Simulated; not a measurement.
# F2GeH2Se2: a few steps of dynamics

What does F2GeH2Se2 do in its first 30 fs with a Langevin thermostat, with the temperature set to 700 K?

Method: revPBE/def2-SVP; program: unnamed code, Gaussian basis.

**1. The geometry**

The geometry comes from an earlier relaxation with PBE0-D4 in a triple-zeta def2 set; it is a stationary point, not always the lowest conformer.

7 atoms, charge 0, spin multiplicity 1.

Atoms are counted from 1 here; the program's logs count them from 0.

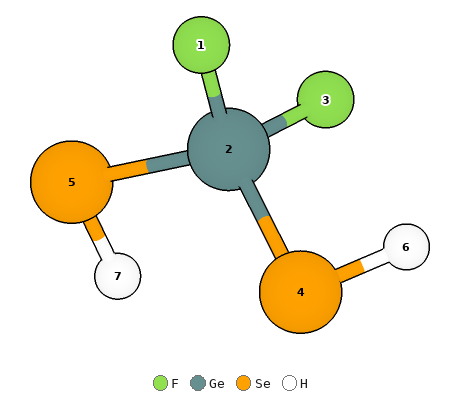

The structure; fluorine green, germanium teal, selenium orange, hydrogen white; atoms are numbered from 1 in the order of the file.

Geometry (Å):

```mol
F2GeH2Se2
  3D, bonds by distance, orders not assigned

  7  6  0  0  0  0  0  0  0  0999 V2000
    0.9555   -1.3940    1.3515 F   0  0
    0.2249   -0.3916    0.1544 Ge  0  0
   -0.8148   -1.4859   -0.6823 F   0  0
   -1.1207    1.2643    1.0707 Se  0  0
    1.9919    0.3628   -1.1438 Se  0  0
   -2.2586    0.3334    1.0954 H   0  0
    1.0830    1.2432   -1.8916 H   0  0
  1  2  8  0
  2  3  8  0
  2  4  8  0
  2  5  8  0
  4  6  8  0
  5  7  8  0
M  END
```

**2. The run**

The input, in.yaml:

```yaml
crystal:
  periodic: [false, false, false]
  atoms:
    - {symbol: F, position_ang: [0.955520, -1.394048, 1.351504]}
    - {symbol: Ge, position_ang: [0.224896, -0.391627, 0.154419]}
    - {symbol: F, position_ang: [-0.814772, -1.485921, -0.682281]}
    - {symbol: Se, position_ang: [-1.120705, 1.264301, 1.070734]}
    - {symbol: Se, position_ang: [1.991904, 0.362760, -1.143791]}
    - {symbol: H, position_ang: [-2.258647, 0.333393, 1.095402]}
    - {symbol: H, position_ang: [1.083004, 1.243242, -1.891588]}
basis:
  gaussian: {orbitals: def2-SVP}
magnetization: {spin_polarized: true, initial_magnetization: 0}
hamiltonian: {xc: {name: revPBE}}
md: {timestep: 1 fs, n_steps: 30, ensemble: nvt_langevin, temperature: 700, initial_velocities: maxwell_boltzmann, friction: 0.01, seed: 798}
```

Run with:

```sh
dft run in.yaml --threads 4 --pin off --events-out ev --progress --plain --max-ram 11315MiB
```

The program printed:

```text
Functional definition: revPBE
  name "revPBE"
  cite "Zhang & Yang, Phys. Rev. Lett. 80, 890 (1998) doi:10.1103/PhysRevLett.80.890"
  cite "Perdew, Burke & Ernzerhof, Phys. Rev. Lett. 77, 3865 (1996) doi:10.1103/PhysRevLett.77.3865"
  parameter kappa = 1.245
  parameter beta = 0.06672455060314922
  exchange = pbe_x(kappa = kappa, mu = beta*pi^2/3)
  correlation = pbe_c(beta = beta)
1455 factors; their error is unknown
mean field evaluation 1: about -192639.3403 eV, gradient 3.6e1 eV
mean field evaluation 2: about -192619.1375 eV, gradient 8.8e1 eV
mean field evaluation 4: about -192643.0676 eV, gradient 4.7e0 eV
mean field evaluation 8: about -192643.1497 eV, gradient 1.3e-1 eV
mean field evaluation 16: about -192642.9104 eV, gradient 1.7e-4 eV
mean field -192642.91042578 eV, -7079.4963800927 hartree, gradient 6.8e-6 eV, S^2 0.000000; 0 other end points of the search recorded, 0 dependent functions left out
the calculation of the forces begins
reference -192642.91046436 eV, -7079.4963815106 hartree; 60, 60 occupied and 74, 74 virtual orbitals, 1455 factors
md step     0: t =     0.00 fs  T =   600.0 K  F+E_penalty+E_count = -192642.91042578 eV  E_kin = 0.542892 eV  (31 SCF iters)
these checks for a lower state are left out or cut short: starts, cluster_reference, orbital_swaps, neighbouring_geometries, increment
1455 factors; their error is unknown
mean field -192642.90733417 eV, -7079.4962664782 hartree, gradient 3.5e-5 eV, S^2 0.000000; 0 other end points of the search recorded, 0 dependent functions left out
the calculation of the forces begins
reference -192642.90737276 eV, -7079.4962678964 hartree; 60, 60 occupied and 74, 74 virtual orbitals, 1455 factors
md step     1: t =     1.00 fs  T =   653.7 K  F+E_penalty+E_count = -192642.90733417 eV  E_kin = 0.591443 eV  (29 SCF iters)
these checks for a lower state are left out or cut short: starts, cluster_reference, orbital_swaps, neighbouring_geometries, increment
1455 factors; their error is unknown
mean field -192642.87952785 eV, -7079.4952446148 hartree, gradient 3.5e-5 eV, S^2 0.000000; 0 other end points of the search recorded, 0 dependent functions left out
the calculation of the forces begins
reference -192642.87956643 eV, -7079.4952460328 hartree; 60, 60 occupied and 74, 74 virtual orbitals, 1455 factors
md step     2: t =     2.00 fs  T =   563.3 K  F+E_penalty+E_count = -192642.87952785 eV  E_kin = 0.509715 eV  (29 SCF iters)
[... from here on, the SCF cycles and remarks between the steps are left out ...]
md step     3: t =     3.00 fs  T =   430.1 K  F+E_penalty+E_count = -192642.84965769 eV  E_kin = 0.389155 eV  (29 SCF iters)
md step     4: t =     4.00 fs  T =   364.1 K  F+E_penalty+E_count = -192642.83311921 eV  E_kin = 0.329432 eV  (29 SCF iters)
md step     5: t =     5.00 fs  T =   341.5 K  F+E_penalty+E_count = -192642.83690024 eV  E_kin = 0.308961 eV  (29 SCF iters)
md step     6: t =     6.00 fs  T =   356.6 K  F+E_penalty+E_count = -192642.85491017 eV  E_kin = 0.322628 eV  (29 SCF iters)
md step     7: t =     7.00 fs  T =   397.9 K  F+E_penalty+E_count = -192642.87074955 eV  E_kin = 0.360008 eV  (29 SCF iters)
md step     8: t =     8.00 fs  T =   418.5 K  F+E_penalty+E_count = -192642.87218779 eV  E_kin = 0.378683 eV  (29 SCF iters)
md step     9: t =     9.00 fs  T =   423.8 K  F+E_penalty+E_count = -192642.84561644 eV  E_kin = 0.383503 eV  (29 SCF iters)
md step    10: t =    10.00 fs  T =   417.8 K  F+E_penalty+E_count = -192642.79897615 eV  E_kin = 0.378064 eV  (29 SCF iters)
md step    11: t =    11.00 fs  T =   383.2 K  F+E_penalty+E_count = -192642.77863311 eV  E_kin = 0.346690 eV  (29 SCF iters)
md step    12: t =    12.00 fs  T =   471.1 K  F+E_penalty+E_count = -192642.80754199 eV  E_kin = 0.426245 eV  (29 SCF iters)
md step    13: t =    13.00 fs  T =   559.9 K  F+E_penalty+E_count = -192642.85154908 eV  E_kin = 0.506602 eV  (29 SCF iters)
md step    14: t =    14.00 fs  T =   493.5 K  F+E_penalty+E_count = -192642.86576680 eV  E_kin = 0.446531 eV  (29 SCF iters)
md step    15: t =    15.00 fs  T =   477.7 K  F+E_penalty+E_count = -192642.84472380 eV  E_kin = 0.432226 eV  (29 SCF iters)
md step    16: t =    16.00 fs  T =   458.0 K  F+E_penalty+E_count = -192642.80294307 eV  E_kin = 0.414392 eV  (29 SCF iters)
md step    17: t =    17.00 fs  T =   416.6 K  F+E_penalty+E_count = -192642.75844755 eV  E_kin = 0.376911 eV  (30 SCF iters)
md step    18: t =    18.00 fs  T =   392.3 K  F+E_penalty+E_count = -192642.72845360 eV  E_kin = 0.354967 eV  (30 SCF iters)
md step    19: t =    19.00 fs  T =   356.2 K  F+E_penalty+E_count = -192642.72671676 eV  E_kin = 0.322269 eV  (30 SCF iters)
md step    20: t =    20.00 fs  T =   396.6 K  F+E_penalty+E_count = -192642.75088020 eV  E_kin = 0.358890 eV  (30 SCF iters)
md step    21: t =    21.00 fs  T =   385.2 K  F+E_penalty+E_count = -192642.78011249 eV  E_kin = 0.348555 eV  (32 SCF iters)
md step    22: t =    22.00 fs  T =   383.3 K  F+E_penalty+E_count = -192642.78916402 eV  E_kin = 0.346813 eV  (29 SCF iters)
md step    23: t =    23.00 fs  T =   347.0 K  F+E_penalty+E_count = -192642.76784974 eV  E_kin = 0.313980 eV  (29 SCF iters)
md step    24: t =    24.00 fs  T =   296.1 K  F+E_penalty+E_count = -192642.72669408 eV  E_kin = 0.267878 eV  (29 SCF iters)
md step    25: t =    25.00 fs  T =   265.2 K  F+E_penalty+E_count = -192642.69678548 eV  E_kin = 0.239923 eV  (29 SCF iters)
md step    26: t =    26.00 fs  T =   289.2 K  F+E_penalty+E_count = -192642.71193637 eV  E_kin = 0.261668 eV  (29 SCF iters)
md step    27: t =    27.00 fs  T =   337.1 K  F+E_penalty+E_count = -192642.74789601 eV  E_kin = 0.305031 eV  (29 SCF iters)
md step    28: t =    28.00 fs  T =   411.7 K  F+E_penalty+E_count = -192642.76551311 eV  E_kin = 0.372474 eV  (29 SCF iters)
md step    29: t =    29.00 fs  T =   403.2 K  F+E_penalty+E_count = -192642.76033195 eV  E_kin = 0.364811 eV  (29 SCF iters)
these checks for a lower state are left out or cut short: starts, cluster_reference, orbital_swaps, neighbouring_geometries, increment
1455 factors; their error is unknown
mean field -192642.75060841 eV, -7079.4905069128 hartree, gradient 3.4e-5 eV, S^2 0.000000; 0 other end points of the search recorded, 0 dependent functions left out
the calculation of the forces begins
reference -192642.75064669 eV, -7079.4905083195 hartree; 60, 60 occupied and 74, 74 virtual orbitals, 1455 factors
1455 factors; their error is unknown
mean field evaluation 192: about -192642.7506 eV, gradient 3.4e-5 eV
mean field -192642.75060841 eV, -7079.4905069127 hartree, gradient 3.4e-5 eV, S^2 0.000000; 1 other end points of the search recorded, 0 dependent functions left out
the calculation of the forces begins
reference -192642.75064669 eV, -7079.4905083195 hartree; 60, 60 occupied and 74, 74 virtual orbitals, 1455 factors
md step    30: t =    30.00 fs  T =   353.0 K  F+E_penalty+E_count = -192642.75060841 eV  E_kin = 0.319412 eV  (33 SCF iters)
Total energy: -192642.75064669 eV, -7079.4905083195 hartree
Atom 0 at     1.100092    -1.343629     1.410633 Å, force    -0.427823     0.260998    -0.573061 eV/Å
Atom 1 at     0.226126    -0.455586     0.123601 Å, force    -1.137744    -0.821704     1.380353 eV/Å
Atom 2 at    -0.854198    -1.719748    -0.602031 Å, force     0.715346     0.938132     0.400663 eV/Å
Atom 3 at    -1.142466     1.315506     1.158608 Å, force    -0.492306    -1.201658    -0.770004 eV/Å
Atom 4 at     1.913001     0.433067    -1.147735 Å, force     0.193583     0.348739    -0.711268 eV/Å
Atom 5 at    -2.427392     0.574536     0.728335 Å, force     0.814770     0.475186     0.322190 eV/Å
Atom 6 at     0.819968     1.255229    -1.764663 Å, force     0.334174     0.000307    -0.048872 eV/Å
Dipole moment:    -0.065984     0.486464    -0.292147 e Å
```

Run time: 24 s. Hardware: 4 threads of AMD EPYC 9R45, shared host.

**3. The trajectory**

One row in 2; energies are counted from the first frame:

```csv
time (fs),T (K),potential (meV),Se4–H6 (Å)
0.0,600,0.0,1.470
2.0,563,30.9,1.531
4.0,364,77.3,1.553
6.0,357,55.5,1.533
8.0,419,38.2,1.478
10.0,418,111.4,1.411
12.0,471,102.9,1.413
14.0,494,44.7,1.483
16.0,458,107.5,1.556
18.0,392,182.0,1.596
20.0,397,159.5,1.571
22.0,383,121.3,1.497
24.0,296,183.7,1.428
26.0,289,198.5,1.422
28.0,412,144.9,1.485
30.0,353,159.8,1.544
```

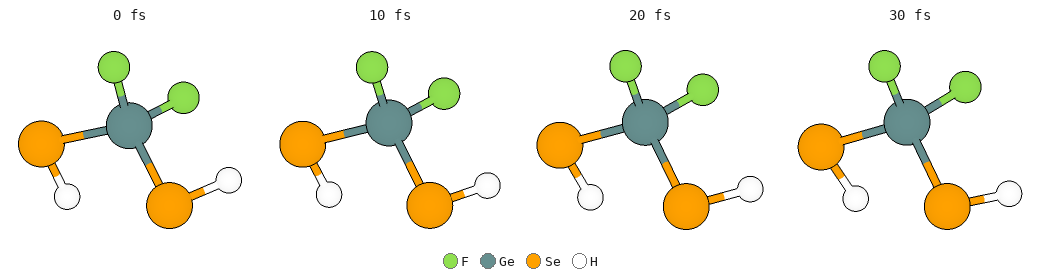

Four frames; sticks are those of the first frame.

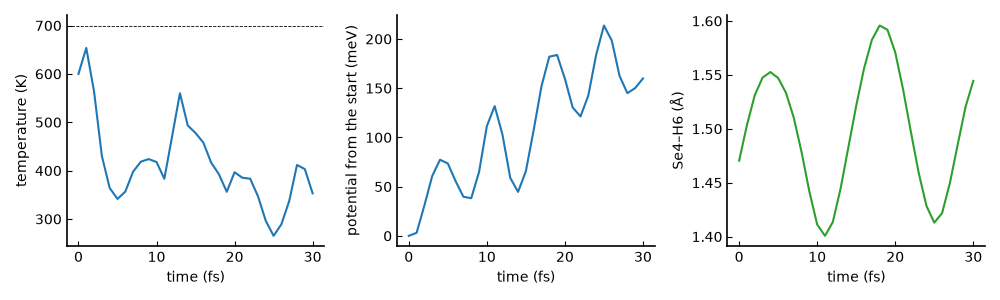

Temperature (the set value dashed), potential energy and the bond that swings most.

Positions (Å) and forces (eV/Å) at 30.0 fs:

```xyz
7

F     1.100   -1.344    1.411   -0.428    0.261   -0.573
Ge    0.226   -0.456    0.124   -1.138   -0.822    1.380
F    -0.854   -1.720   -0.602    0.715    0.938    0.401
Se   -1.142    1.316    1.159   -0.492   -1.202   -0.770
Se    1.913    0.433   -1.148    0.194    0.349   -0.711
H    -2.427    0.575    0.728    0.815    0.475    0.322
H     0.820    1.255   -1.765    0.334    0.000   -0.049
```

**4. Results**

| quantity | value |
| --- | --- |
| length | 30 steps of 1.0 fs |
| temperature, first and last frame | 600, 353 K |
| temperature, second half | mean 373 K, from 265 to 478 K |
| swing of the potential | 214 meV |
| range of Se4–H6 | 1.401 to 1.596 Å |

**Reading.** The temperature starts at 600 K and ranges from 265 to 654 K; in so small a system it swings widely. The first value differs from the one set because the log counts other degrees of freedom than the draw of velocities did. Se4–H6 swings most, by 0.20 Å; no bond breaks. A run of 30 fs gives no averages.
